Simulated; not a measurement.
**Ni₂Br₄: single-point calculation**

- system: Ni₂Br₄, multiplicity 3
- method: UKS PBE0-D4/def2-TZVP

The geometry comes from this level: PBE0-D4/def2-SVP.

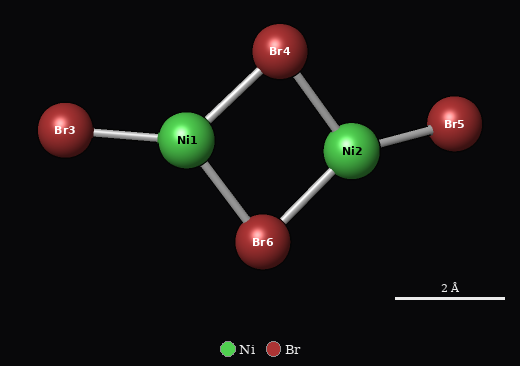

*The structure as given in the input (ball-and-stick view, seen at a tilt; atoms are numbered from 1 in the order of the input). Sticks mark near contacts.*

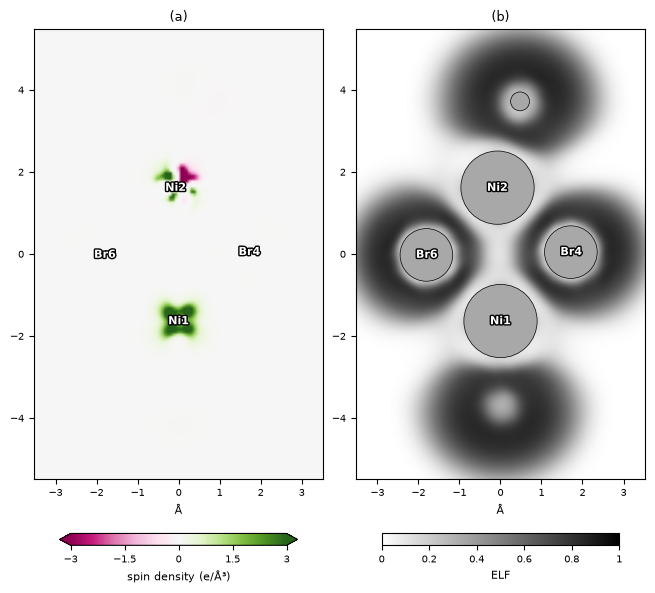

*(a) spin density (α minus β); (b) electron localisation function on the plane of atoms Br4, Ni1 and Br6. Grey discs, where drawn, cover atomic cores.*

Ni–Br (2.39 Å): the ELF peaks at about 0.80 in the valence shell of Br, 1.0 Å from its nucleus, and is about 0.55 at the midpoint. The unpaired spin (2 electrons) lies mostly on Ni1 (about 1.6), Br3 (about 0.2) and Br4 (about 0.1), in electrons by Hirshfeld's partition.

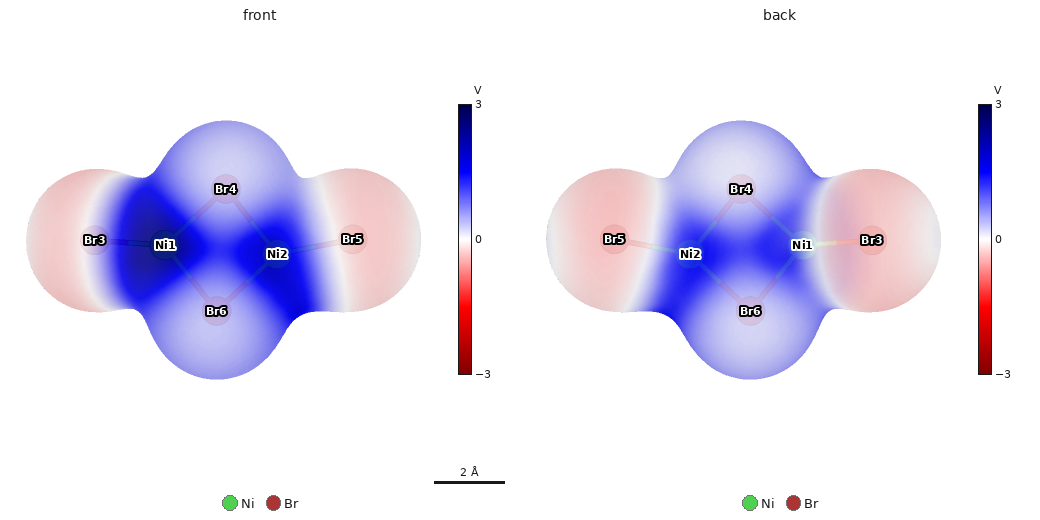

*The molecular electrostatic potential painted on the density surface at 0.002 e/bohr³, seen face on and from behind; the colour scale runs from red (negative) to blue (positive).*

A positive charge is drawn to the negative regions and a negative charge to the positive ones.

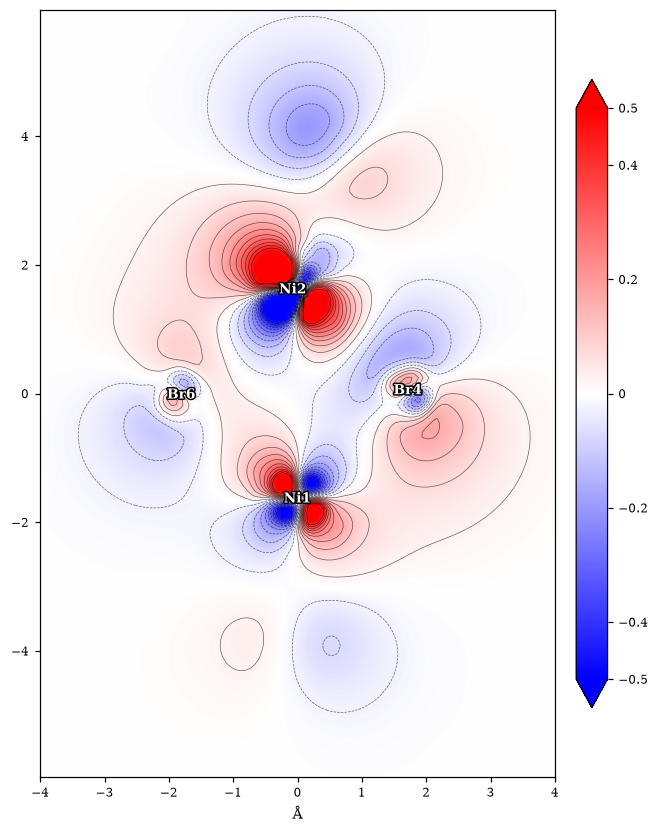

*One frontier orbital on the plane of atoms Br4, Ni1 and Br6 (values in Å⁻³ᐟ²; the overall sign is arbitrary).*

The LUMO (β), at −4.85 eV. It lies mainly on Ni1 (35 %), Ni2 (35 %) and Br5 (15 %).

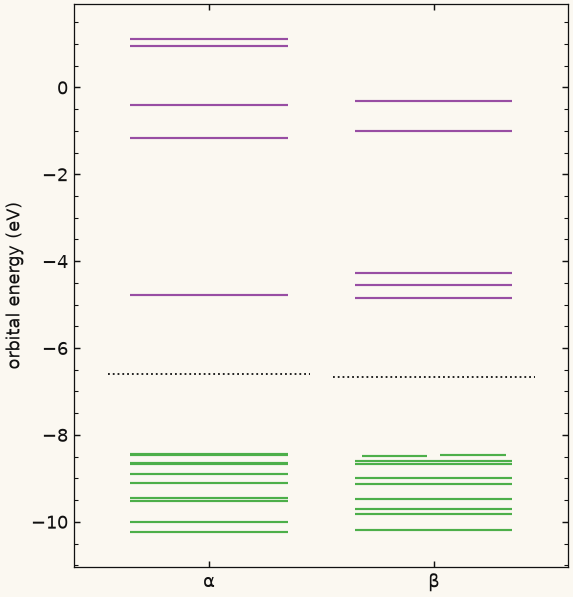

*Orbital energies near the frontier for α and β spins; the dotted line parts filled from empty levels, and levels within 0.02 eV of each other stand side by side.*

α: highest filled −8.44 eV, lowest empty −4.78 eV, 3.66 eV apart; β: highest filled −8.46 eV, lowest empty −4.85 eV, 3.61 eV apart.

These pictures come from the run below.

### Input
```yaml
crystal:
  periodic: [false, false, false]
  atoms:
    - {symbol: Ni, position_ang: [-0.805788, -1.301219, 0.614384]}
    - {symbol: Ni, position_ang: [0.974522, 1.278520, -0.263265]}
    - {symbol: Br, position_ang: [-1.985569, -3.187290, 0.399236]}
    - {symbol: Br, position_ang: [-1.364822, 0.972037, 0.085748]}
    - {symbol: Br, position_ang: [1.603745, 3.173408, -1.242030]}
    - {symbol: Br, position_ang: [1.577922, -0.935455, 0.405918]}
basis:
  gaussian: {orbitals: def2-TZVP, initial_orbitals: start.molden}
magnetization: {spin_polarized: true, initial_magnetization: 2}
hamiltonian: {xc: pbe0, dispersion: d4}
scf: {omitted_lower_state_checks: [starts]}
output: {orbitals: {seedname: orbitals}}
```

Launched with:
```bash
dft run in.yaml --threads 4 --pin off --events-out ev --progress --plain --max-ram 8704MiB
```

### The program's output
```
Functional definition: PBE0
  name "PBE0"
  cite "Adamo & Barone, J. Chem. Phys. 110, 6158 (1999) doi:10.1063/1.478522"
  cite "Perdew, Burke & Ernzerhof, Phys. Rev. Lett. 77, 3865 (1996) doi:10.1103/PhysRevLett.77.3865"
  parent pbe
  parameter a = 0.25
  parameter kappa = 0.804
  parameter beta = 0.06672455060314922
  exchange = (1 - a)*pbe_x(kappa = kappa, mu = beta*pi^2/3) + a*exact_x
  correlation = pbe_c(beta = beta)
these checks for a lower state are left out or cut short: starts
2172 factors; integrals over basis functions are off by at most 1.0e-3 eV
mean field evaluation 1: about -362229.5501 eV, gradient 1.9e2 eV
mean field evaluation 2: about -362232.6545 eV, gradient 7.7e0 eV
mean field evaluation 4: about -362233.4960 eV, gradient 1.2e-1 eV
mean field evaluation 8: about -362233.7110 eV, gradient 8.2e-1 eV
mean field evaluation 16: about -362233.7164 eV, gradient 3.4e-5 eV
mean field -362233.71639315 eV, -13311.8435466166 hartree, gradient 7.5e-6 eV, S^2 2.913570; 0 other end points of the search recorded, 0 dependent functions left out
reference -362233.71642683 eV, -13311.8435478545 hartree; 99, 97 occupied and 183, 185 virtual orbitals, 2172 factors
Total energy: -362234.02440350 eV, -13311.8548657882 hartree
Checks for a lower state left out: starts
```

### Results in brief

```csv
quantity,value
outcome,converged
total energy,−362234.0244 eV
mean-field energy,−362233.7164 eV
dispersion energy,−0.3080 eV
⟨S²⟩,2.914
SCF solution under orbital rotations,stable
HOMO (either spin),−8.44 eV
LUMO (either spin),−4.85 eV
hardware,"4 threads of Intel Xeon, 11 GiB of memory available, shared host"
wall time,1.9 min (CPU time 7.3 min)
peak memory,2.5 GiB
```

### Notes

⟨S²⟩ is 2.91 against 2.00 for a pure state: the solution is spin-contaminated.
